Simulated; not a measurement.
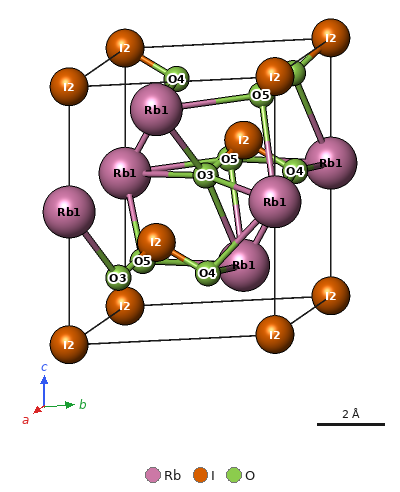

Fig. 1: The starting structure (ball-and-stick view of the cell 3 times as large as that of the calculation, set on its symmetry axes, seen slightly off an axis; atoms are numbered from 1 in the order of the input).

# Run report: RbIO3, geometry relaxation (part 1 of 2)

RbIO3 (5 atoms in the cell), computed with DFT PBEsol, scalar-relativistic, plane waves, PAW, no spin polarisation.

The structure derives from a Materials Project entry. It belongs to a series of runs on one base structure; here: structure listed in a database for this formula (R3m, No. 160). Figures and captions count atoms from 1; the log counts them from 0 in places.

The program's output
```
Engine: dft, x86_64-unknown-linux-gnu
Pseudopotentials: kind: paw
Pseudopotential: Rb, paw, valence charge 9, recommended cutoff 420 eV (normal), Rb.paw
Pseudopotential: I, paw, valence charge 17, recommended cutoff 420 eV (normal), I.paw
Pseudopotential: O, paw, valence charge 6, recommended cutoff 420 eV (normal), O.paw
Functional definition: PBEsol
  exchange = pbesol_x
  correlation = pbesol_c
Crystal: 5 atoms, lattice volume = 92.301 Å³
Basis set: ecut = 420 eV, 1803 PW (Γ), exchange–correlation on 64×64×64 points (8 copies of the dense FFT grid, shifted against one another)
Bands: 27, of which v1, the nominal top of the filled ones, is band 22 counted from 1 (21 counted from 0)
Symmetry: 6 space group operations
Space group: R3m (ITA 160), of the structure as read, at distance tolerance 4.5e-5 Å
k-points: 32 of 216 (time reversal used)
Non-local potential: Rb, projectors of the file, l = 0: 3, l = 1: 2, l = 2: 2
Non-local potential: I, projectors of the file, l = 0: 2, l = 1: 2, l = 2: 2, l = 3: 2
Non-local potential: O, projectors of the file, l = 0: 2, l = 1: 2, l = 2: 1
PAW form: soft (Blöchl's): semilocal exchange-correlation on the pseudo side does not see the compensation charge
PAW frozen core: Rb, regenerated for the run's functional, and the local potential with it (the file was generated under x = pbe(κ = 0.804, μ = 0.2195149727645171), c = pbe(β = 0.06672455060314922))
PAW frozen core: I, regenerated for the run's functional, and the local potential with it (the file was generated under x = pbe(κ = 0.804, μ = 0.2195149727645171), c = pbe(β = 0.06672455060314922))
PAW frozen core: O, regenerated for the run's functional, and the local potential with it (the file was generated under x = pbe(κ = 0.804, μ = 0.2195149727645171), c = pbe(β = 0.06672455060314922))
PAW one-centre angular grid: Rb, 110 points (default); XC on 64 Gauss nodes
PAW one-centre angular grid: I, 590 points (default); XC on 64 Gauss nodes
PAW one-centre angular grid: O, 110 points (default); XC on 64 Gauss nodes
Initial density: superposition of atomic densities (neutral atoms: chi_scale 0, normalization atom), corrected by the library's trained network
Initial wavefunctions: pseudopotential atomic-orbital guess
Functional: x = pbesol(κ = 0.804, μ = 0.12345679012345678), c = pbesol(β = 0.046)
SCF iter   1: F=—  HF=-12329.151822 eV  |F-HF|=—  |Δ(HF+E_count)|=         —  Δρ=1.23e-2  dr2=1.17e-1  ethr=1.77e-3  ⟨swp⟩=6.5  Hψ=4935  notcnv=0
preconditioner: auto → Resta (q_TF=auto, 2.411 Å⁻¹)  ε∞=3.7  [insulator: Δε(μ)=2.715 eV  Ē_g=13.388 eV  σ=0.100 eV  W_gap=1.00  n_scr=20 (ndim 8)  ℏωp=21.9 eV  f_vac=0.060  D(μ)=0.00/eV (n_scr^D=0)  ε∞_Penn≈3.7]
SCF iter   2: F=—  HF=-12329.123069 eV  |F-HF|=—  |Δ(HF+E_count)|=   2.88e-2  Δρ=3.16e-3  dr2=4.90e-3  ethr=2.66e-4  ⟨swp⟩=2.6  Hψ=1789  notcnv=0  defer=31
SCF iter   3: F=—  HF=-12329.122184 eV  |F-HF|=—  |Δ(HF+E_count)|=   8.85e-4  Δρ=1.11e-3  dr2=6.00e-4  ethr=1.11e-5  ⟨swp⟩=2.0  Hψ=1255  notcnv=0  defer=31
SCF iter   4: F=—  HF=-12329.122430 eV  |F-HF|=—  |Δ(HF+E_count)|=   2.45e-4  Δρ=1.58e-4  dr2=2.21e-5  ethr=1.36e-6  ⟨swp⟩=2.2  Hψ=1484  notcnv=0  defer=31
SCF iter   5: F=—  HF=-12329.122411 eV  |F-HF|=—  |Δ(HF+E_count)|=   1.88e-5  Δρ=3.00e-5  dr2=8.85e-7  ethr=5.02e-8  ⟨swp⟩=2.0  Hψ=1246  notcnv=0  defer=31
SCF iter   6: F=-12329.122412 eV  HF=-12329.122412 eV  |F-HF|=4.77e-8  |Δ(HF+E_count)|=   5.96e-7  Δρ=9.12e-6  dr2=6.34e-8  ethr=2.27e-10  ⟨swp⟩=11.3  Hψ=4972  notcnv=0
SCF 1 converged in 6 iterations: F = -12329.122412 eV  dr2 = 6.34e-8
  greatest PAW one-centre occupation: 1.000 electrons in one spin orbital (limit 2), on the I atom at site 1 (counted from 0), in its partial waves of l = 2
relax step   1: F+E_penalty+E_count = -12329.12241164 eV  Δ(F+E_penalty+E_count) = +0.000e0 eV  max|allowed force component| = 6.405e-1 eV/Å  Δτ_max = 0.0000 Å  P = +0.920 GPa  Ω = 92.301 Å³  (6 SCF iters, dr2 threshold 1.00e-7 eV, accepted)
Crystal: 5 atoms, lattice volume = 90.355 Å³
Basis set: ecut = 420 eV, 1767 PW (Γ), exchange–correlation on 64×64×64 points (8 copies of the dense FFT grid, shifted against one another)
Initial density: handed on by an earlier stage of this run
Initial wavefunctions: those handed on with the density
iter 1 solved again at ethr=2.00e-5 eV; its pass at ethr=3.10e-3 eV (dr2=8.82e-3 eV) is discarded
SCF iter   1: F=—  HF=-12329.144994 eV  |F-HF|=—  |Δ(HF+E_count)|=         —  Δρ=4.48e-3  dr2=8.94e-3  ethr=2.00e-5  ⟨swp⟩=2.0  Hψ=4766  notcnv=0
preconditioner: auto → Resta (q_TF=auto, 2.420 Å⁻¹)  ε∞=3.7  [insulator: Δε(μ)=2.548 eV  Ē_g=13.435 eV  σ=0.100 eV  W_gap=1.00  n_scr=20 (ndim 8)  ℏωp=22.1 eV  f_vac=0.050  D(μ)=0.00/eV (n_scr^D=0)  ε∞_Penn≈3.7]
SCF iter   2: F=—  HF=-12329.142902 eV  |F-HF|=—  |Δ(HF+E_count)|=   2.09e-3  Δρ=2.09e-3  dr2=2.27e-3  ethr=2.00e-5  ⟨swp⟩=2.2  Hψ=1075  notcnv=0
SCF iter   3: F=—  HF=-12329.142362 eV  |F-HF|=—  |Δ(HF+E_count)|=   5.41e-4  Δρ=6.32e-4  dr2=3.29e-4  ethr=5.15e-6  ⟨swp⟩=2.0  Hψ=1203  notcnv=0
SCF iter   4: F=—  HF=-12329.142270 eV  |F-HF|=—  |Δ(HF+E_count)|=   9.20e-5  Δρ=1.99e-4  dr2=4.31e-5  ethr=7.48e-7  ⟨swp⟩=2.0  Hψ=1212  notcnv=0
SCF iter   5: F=—  HF=-12329.142263 eV  |F-HF|=—  |Δ(HF+E_count)|=   6.28e-6  Δρ=4.75e-5  dr2=2.75e-6  ethr=9.80e-8  ⟨swp⟩=2.4  Hψ=1335  notcnv=0
SCF iter   6: F=-12329.142264 eV  HF=-12329.142264 eV  |F-HF|=5.82e-8  |Δ(HF+E_count)|=   3.57e-7  Δρ=1.09e-5  dr2=8.73e-8  ethr=1.14e-9  ⟨swp⟩=8.8  Hψ=4664  notcnv=0
SCF 2 converged in 6 iterations: F = -12329.142264 eV  dr2 = 8.73e-8
relax step   2: F+E_penalty+E_count = -12329.14226371 eV  Δ(F+E_penalty+E_count) = -1.985e-2 eV  max|allowed force component| = 3.724e-1 eV/Å  Δτ_max = 0.0264 Å  P = +0.658 GPa  Ω = 90.355 Å³  energy of the carried Pulay correction = +5.211e-3 eV  (6 SCF iters, dr2 threshold 5.00e-7 eV, accepted)
Crystal: 5 atoms, lattice volume = 90.410 Å³
Basis set: ecut = 420 eV, 1773 PW (Γ), exchange–correlation on 64×64×64 points (8 copies of the dense FFT grid, shifted against one another)
iter 1 solved again at ethr=3.88e-6 eV; its pass at ethr=3.10e-3 eV (dr2=1.71e-3 eV) is discarded
SCF iter   1: F=—  HF=-12329.144757 eV  |F-HF|=—  |Δ(HF+E_count)|=         —  Δρ=1.82e-3  dr2=1.68e-3  ethr=3.88e-6  ⟨swp⟩=2.2  Hψ=4704  notcnv=0
preconditioner: auto → Resta (q_TF=auto, 2.420 Å⁻¹)  ε∞=3.7  [insulator: Δε(μ)=2.493 eV  Ē_g=13.382 eV  σ=0.100 eV  W_gap=1.00  n_scr=20 (ndim 8)  ℏωp=22.1 eV  f_vac=0.050  D(μ)=0.00/eV (n_scr^D=0)  ε∞_Penn≈3.7]
SCF iter   2: F=—  HF=-12329.144337 eV  |F-HF|=—  |Δ(HF+E_count)|=   4.20e-4  Δρ=8.80e-4  dr2=4.90e-4  ethr=3.82e-6  ⟨swp⟩=2.0  Hψ=1376  notcnv=0
SCF iter   3: F=—  HF=-12329.144182 eV  |F-HF|=—  |Δ(HF+E_count)|=   1.55e-4  Δρ=4.00e-4  dr2=1.22e-4  ethr=1.11e-6  ⟨swp⟩=2.3  Hψ=1388  notcnv=0
SCF iter   4: F=—  HF=-12329.144151 eV  |F-HF|=—  |Δ(HF+E_count)|=   3.09e-5  Δρ=7.41e-5  dr2=4.33e-6  ethr=2.77e-7  ⟨swp⟩=2.0  Hψ=1322  notcnv=0
SCF iter   5: F=-12329.144152 eV  HF=-12329.144152 eV  |F-HF|=7.27e-8  |Δ(HF+E_count)|=   9.12e-7  Δρ=1.63e-5  dr2=3.02e-7  ethr=1.14e-9  ⟨swp⟩=5.9  Hψ=4650  notcnv=0
SCF 3 converged in 5 iterations: F = -12329.144152 eV  dr2 = 3.02e-7
relax step   3: F+E_penalty+E_count = -12329.14415185 eV  Δ(F+E_penalty+E_count) = -1.888e-3 eV  max|allowed force component| = 1.233e-1 eV/Å  Δτ_max = 0.0139 Å  P = -0.150 GPa  Ω = 90.410 Å³  energy of the carried Pulay correction = +5.062e-3 eV  (5 SCF iters, dr2 threshold 5.00e-7 eV, accepted)
Crystal: 5 atoms, lattice volume = 90.312 Å³
iter 1 solved again at ethr=1.31e-6 eV; its pass at ethr=3.10e-3 eV (dr2=5.75e-4 eV) is discarded
SCF iter   1: F=—  HF=-12329.145147 eV  |F-HF|=—  |Δ(HF+E_count)|=         —  Δρ=1.08e-3  dr2=5.66e-4  ethr=1.31e-6  ⟨swp⟩=3.1  Hψ=4294  notcnv=0
preconditioner: auto → Resta (q_TF=auto, 2.420 Å⁻¹)  ε∞=3.7  [insulator: Δε(μ)=2.486 eV  Ē_g=13.388 eV  σ=0.100 eV  W_gap=1.00  n_scr=20 (ndim 8)  ℏωp=22.1 eV  f_vac=0.050  D(μ)=0.00/eV (n_scr^D=0)  ε∞_Penn≈3.7]
SCF iter   2: F=—  HF=-12329.145000 eV  |F-HF|=—  |Δ(HF+E_count)|=   1.47e-4  Δρ=5.59e-4  dr2=1.57e-4  ethr=1.29e-6  ⟨swp⟩=2.0  Hψ=986  notcnv=0
SCF iter   3: F=—  HF=-12329.144943 eV  |F-HF|=—  |Δ(HF+E_count)|=   5.76e-5  Δρ=1.53e-4  dr2=1.69e-5  ethr=3.57e-7  ⟨swp⟩=2.9  Hψ=1526  notcnv=0
SCF iter   4: F=—  HF=-12329.144940 eV  |F-HF|=—  |Δ(HF+E_count)|=   3.32e-6  Δρ=4.78e-5  dr2=1.62e-6  ethr=3.84e-8  ⟨swp⟩=2.0  Hψ=1327  notcnv=0
SCF iter   5: F=-12329.144940 eV  HF=-12329.144940 eV  |F-HF|=5.34e-8  |Δ(HF+E_count)|=   2.27e-7  Δρ=9.08e-6  dr2=9.33e-8  ethr=1.14e-9  ⟨swp⟩=7.3  Hψ=4010  notcnv=0
SCF 4 converged in 5 iterations: F = -12329.144940 eV  dr2 = 9.33e-8
relax step   4: F+E_penalty+E_count = -12329.14493982 eV  Δ(F+E_penalty+E_count) = -7.880e-4 eV  max|allowed force component| = 2.911e-3 eV/Å  Δτ_max = 0.0109 Å  P = -0.019 GPa  Ω = 90.312 Å³  energy of the carried Pulay correction = +5.325e-3 eV  (5 SCF iters, dr2 threshold 5.00e-7 eV, accepted)
Basis set: ecut = 420 eV, 1773 PW (Γ), exchange–correlation on 60×60×60 points (8 copies of the dense FFT grid, shifted against one another)
Initial wavefunctions: pseudopotential atomic-orbital guess (no wavefunctions were taken with the density)
iter 1 solved again at ethr=3.63e-7 eV; its pass at ethr=3.10e-3 eV (dr2=1.60e-4 eV) is discarded
SCF iter   1: F=—  HF=-12329.140192 eV  |F-HF|=—  |Δ(HF+E_count)|=         —  Δρ=1.49e-4  dr2=3.11e-6  ethr=3.63e-7  ⟨swp⟩=3.2  Hψ=6862  notcnv=0
preconditioner: auto → Resta (q_TF=auto, 2.420 Å⁻¹)  ε∞=3.7  [insulator: Δε(μ)=2.485 eV  Ē_g=13.390 eV  σ=0.100 eV  W_gap=1.00  n_scr=20 (ndim 8)  ℏωp=22.1 eV  f_vac=0.047  D(μ)=0.00/eV (n_scr^D=0)  ε∞_Penn≈3.7]
SCF iter   2: F=—  HF=-12329.140071 eV  |F-HF|=—  |Δ(HF+E_count)|=   1.22e-4  Δρ=7.01e-5  dr2=9.32e-7  ethr=7.06e-9  ⟨swp⟩=2.0  Hψ=1395  notcnv=0
SCF iter   3: F=—  HF=-12329.140072 eV  |F-HF|=—  |Δ(HF+E_count)|=   1.03e-6  Δρ=3.07e-5  dr2=1.17e-7  ethr=2.12e-9  ⟨swp⟩=2.1  Hψ=1107  notcnv=0
SCF iter   4: F=-12329.140072 eV  HF=-12329.140072 eV  |F-HF|=1.25e-9  |Δ(HF+E_count)|=   2.59e-7  Δρ=1.57e-6  dr2=2.68e-9  ethr=7.27e-12  ⟨swp⟩=6.9  Hψ=5304  notcnv=0
SCF 5 converged in 4 iterations: F = -12329.140072 eV  dr2 = 2.68e-9
relax step   5: F+E_penalty+E_count = -12329.14007184 eV  Δ(F+E_penalty+E_count) = +4.868e-3 eV  max|allowed force component| = 2.413e-3 eV/Å  Δτ_max = 0.0000 Å  P = -0.111 GPa  Ω = 90.312 Å³  stress off target by 1.24e-1 GPa  SCF on the basis re-selected at this cell (its energy is not comparable with the rows above)  (4 SCF iters)
```

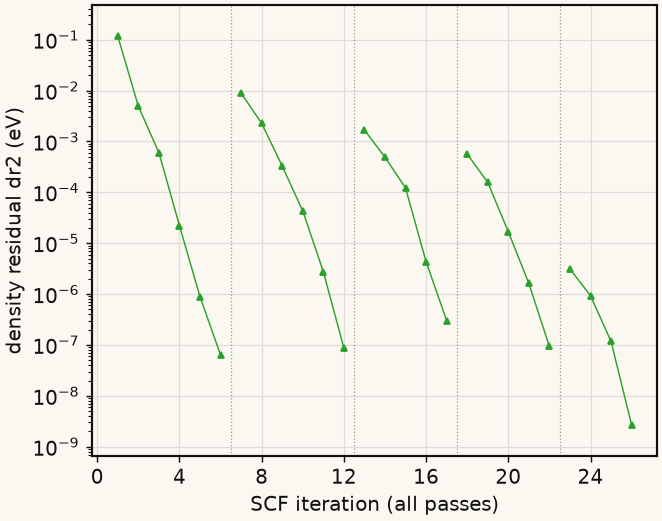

Fig. 2: Convergence of the self-consistent field: density residual dr2 against the SCF iteration. The dotted lines part the SCF passes of the relaxation: geometry steps, rejected trials and re-solves on a re-selected basis. The 5 passes take 4 to 6 iterations each, 26 in all.

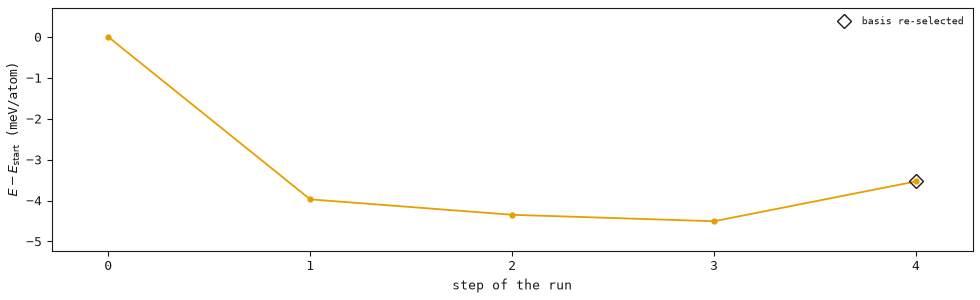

Fig. 3: Progress of the relaxation, step by step (the first geometry is step 0 here and step 1 in the log).

Run time: the PBEsol cell relaxation behind this (5 atoms in its input) needed 46 s of wall time on one thread of Intel Xeon at 2.7 GHz, with a peak memory of 0.4 GiB. The command was `dft run input.yaml --threads 1 --pin off --max-ram 2560MiB --backend cpu --events-out ev --progress --plain --runs-dir out`. The host was shared, so the time is rough. The program was a development build.
